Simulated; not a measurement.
# Valence spectra of 1H-WS₂ monolayer from ultraviolet to X-rays

1H-WS₂ monolayer, a = 3.124 Å in the plane. Calculated with the PBEsol functional (a plane-wave cutoff of 420 eV and 12 × 12 × 1 k-points). Each shell's density of states is weighted with its atomic cross section and broadened (Gaussian of 0.35 eV, Lorentzian of 0.2 eV growing by 0.05 eV per eV of depth). Atoms further below the surface count less.

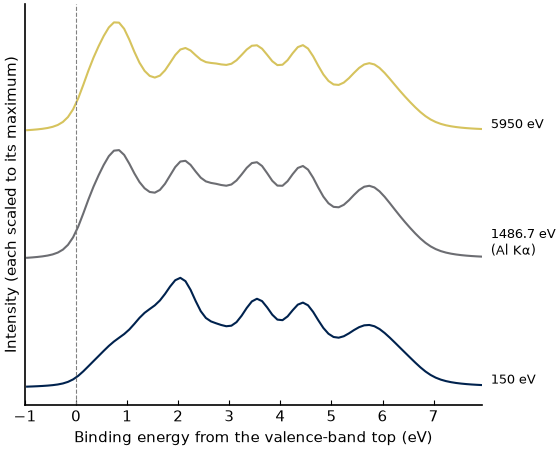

Shares of the plotted intensity:

```
    photon energy  S 3p (%)  W 5d (%)  S 3s (%)
           150 eV        89         5         5
1486.7 eV (Al Kα)        24        70         6
          5950 eV         8        82         7
```

The strongest peak in the plot lies at 2.0 eV for 150 eV photons and at 0.7 eV for 5950 eV photons. W 5d gives 5 % of the plotted intensity at 150 eV and 82 % at 5950 eV. Another strong line lies outside the plot: S 3s at 12.6 eV.

Kohn–Sham levels stand in for ionisation energies here, which is an approximation. The run has no spin–orbit coupling, which matters for W.

The run (SCF, states at listed k-points, fields at the nuclei and DOS, PBEsol, WS2, 3 atoms, k-mesh 12×12×1, cutoff 420 eV) took 14 s on 2 threads of AMD EPYC 7R43 (Zen 3), shared host.
